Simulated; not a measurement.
Consider GdCo2Si2, space group I4/mmm.

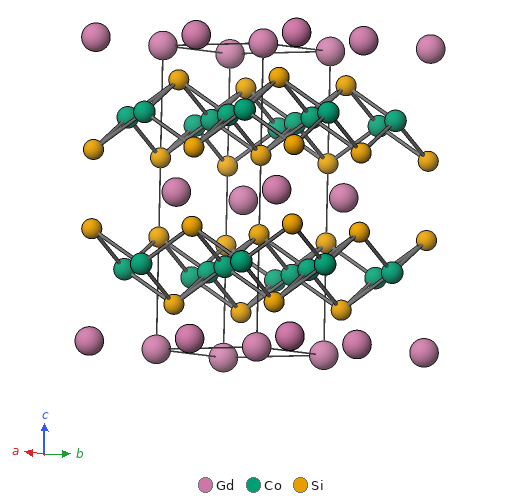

The structure (gadolinium pink, cobalt teal, silicon orange). 2×2×1 conventional cells are drawn. Some periodic images of atoms are drawn too.

It takes space group I4/mmm (No. 139, tetragonal). The conventional cell has a = 3.871 Å, b = 3.871 Å, c = 9.767 Å, α = 90.00°, β = 90.00°, γ = 90.00°. Nearest to Gd lie 10 Si at 3.02 to 3.61 Å and 8 Co at 3.12 Å. Nearest to Co lie 4 Si at 2.26 Å and 4 Co at 2.74 Å and 4 Gd at 3.12 Å. Nearest to Si lie 4 Co at 2.26 Å and 5 Si at 2.55 to 3.60 Å and 5 Gd at 3.02 to 3.61 Å. Farther neighbours are not listed.

```yaml
crystal:
  lattice:
    - [-1.93532, 1.93532, 4.88354]
    - [1.93532, -1.93532, 4.88354]
    - [1.93532, 1.93532, -4.88354]
  atoms:
    - { symbol: Gd, position: [0.00000, 0.00000, 0.00000] }
    - { symbol: Co, position: [0.25000, 0.75000, 0.50000] }
    - { symbol: Co, position: [0.75000, 0.25000, 0.50000] }
    - { symbol: Si, position: [0.36952, 0.36952, 0.00000] }
    - { symbol: Si, position: [0.63048, 0.63048, 0.00000] }
```

Method: LDA with U = 6 eV on Gd f; plane-wave spin-polarised DFT, collinear, default PAW files, self-consistent single point. Run with cutoff 420 eV, 16×16×16 k-mesh, Fermi-Dirac occupations, smearing width 0.1 eV, initial order ferri ++-, supercell matrix ([1, 0, 0], [0, 1, 0], [0, 0, 1]), start orbitals atoms, PAW set soft 2, starting moments 7 2 -2 0 0 μB. The run is spin-polarised. Functional: LDA with U = 6 eV on Gd f. The cell is a computed entry of a database, at its computed volume; whether it is the phase that this substance takes at low temperature was not checked, so the results belong to this structure alone. The 4f shell is half filled, so it carries no orbital moment to first order.

Predict the site moment.

By Hund's rule a half-filled 4f shell holds seven parallel spins, so Gd carries about 7 μB. The site moments add up to 7.06 μB, near the cell's 7.20 μB; the rest lies between the atoms. Symmetry leaves 3 kinds of site among the 5 atoms, and equivalent atoms carry values of equal size. Of the site moment by atom, the largest in size is 7.06 μB, on Gd1.

Site moment by atom:

```csv
atom,site moment (μB)
Gd1,7.06
Co2,0.01
Co3,0.01
Si4,-0.01
Si5,-0.01
```

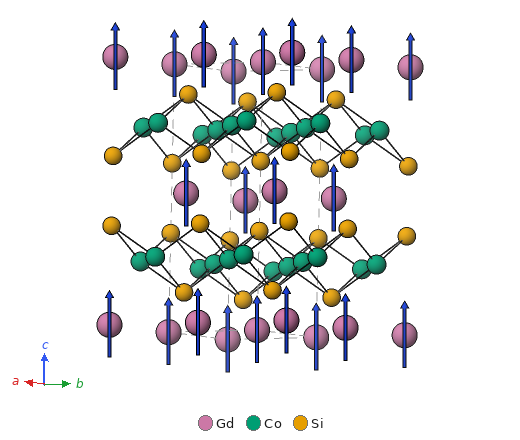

Site moment as arrows, the longest 7.06 μB. Up and down stand for the sign. Arrows give size and sign along the axis of quantisation, drawn up and down the page. 2×2×1 conventional cells are drawn.

Measured cost: 2.7 min on 4 threads of Arm Neoverse V2, shared host (SCF, LDA+U, spin-polarised, GdCo2Si2, 5 atoms, k-mesh 16×16×16, cutoff 420 eV).

[Logs and program files are shortened in this print: banners, set-up blocks, solver, clock and traceback lines can be left out without a mark of their own.]

[Logs are printed without paths, hosts, clocks, repeated set-up lines and the standing remarks that a program may print on its own settings, such as how far it seeks lower states.]

[Hosts, paths, dates, database ids (printed as entryN), source tags and the programs' standing remarks are cut or masked in the printed files.]

[Where a cell is said to come from a database of computed structures, the database is the Materials Project.]
